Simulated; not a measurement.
# Two ways to exchange couplings in CrOBr

CrOBr, orthorhombic, space group Pmmn (No. 59); a = 3.232 Å, b = 3.863 Å and c = 8.360 Å. Both sets of couplings belong to the same ferromagnetic state, computed with PBEsol+U (a plane-wave cutoff of 420 eV and 10 × 8 × 4 k-points), with U = 3.5 eV on Cr d. One comes from small turns of the moments, whose directions were held while everything else could respond; the other from the magnetic force theorem: the moments turn rigidly by small angles and nothing else responds. Energies follow E = −Σ J(ij) e(i)·e(j) with each pair counted twice, so J > 0 favours parallel moments.

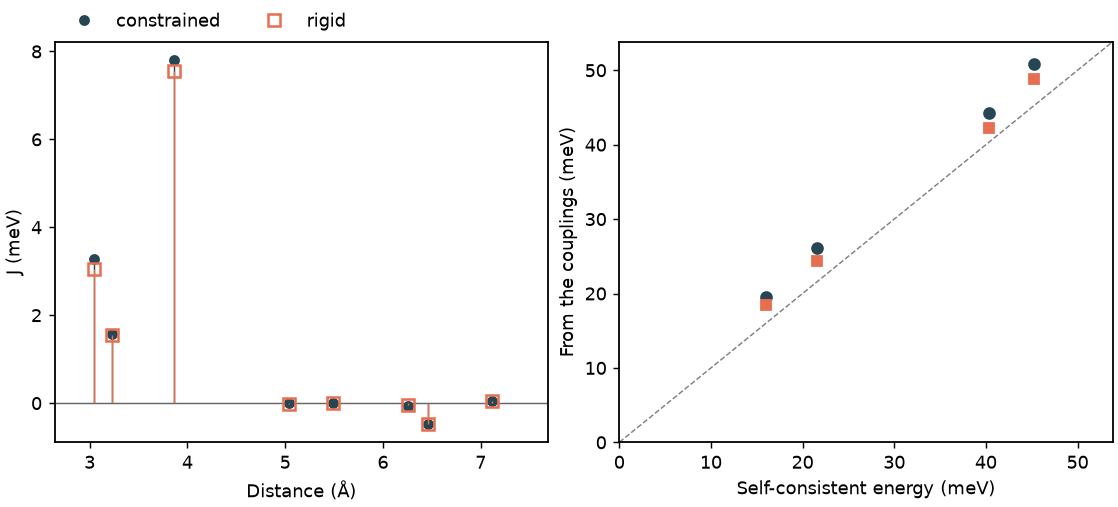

At 3.86 Å, where coupling is strongest, J is 7.81 meV with constrained and 7.55 meV with rigid moments. The second plot sets the energies of four other collinear orders, as the couplings predict them, against self-consistent runs (all per magnetic atom and from this state). The constrained set is off by 5.55 meV at most, the rigid one by 3.59 meV, and the rigid set is closer for every order, which can also be errors that cancel. Rigid moments are the cheaper approximation; they can miss the size of a coupling and at times its sign. Whether the real crystal orders in this way isn't compared here.

What the underlying runs cost (PBEsol+U, spin-polarised, CrBrO, cutoff 420 eV), all on 4 threads of Intel Xeon Platinum 8488C (Sapphire Rapids), shared host:

| run | atoms | k-mesh | runs | wall time |
| --- | --- | --- | --- | --- |
| SCF | 6 | 10×8×4 | 1 | 19 s |
| SCF | 12 | 5×8×4 | 1 | 22 s |
| SCF | 12 | 10×4×4 | 1 | 16 s |
| SCF | 12 | 6×8×4 | 1 | 38 s |
| SCF, exchange couplings and bands, from a saved state | 6 | 10×8×4 | 2 | 31 s to 4.9 min each |

Each time is that of one step. Some steps read the files of earlier runs, which need not all be listed here.
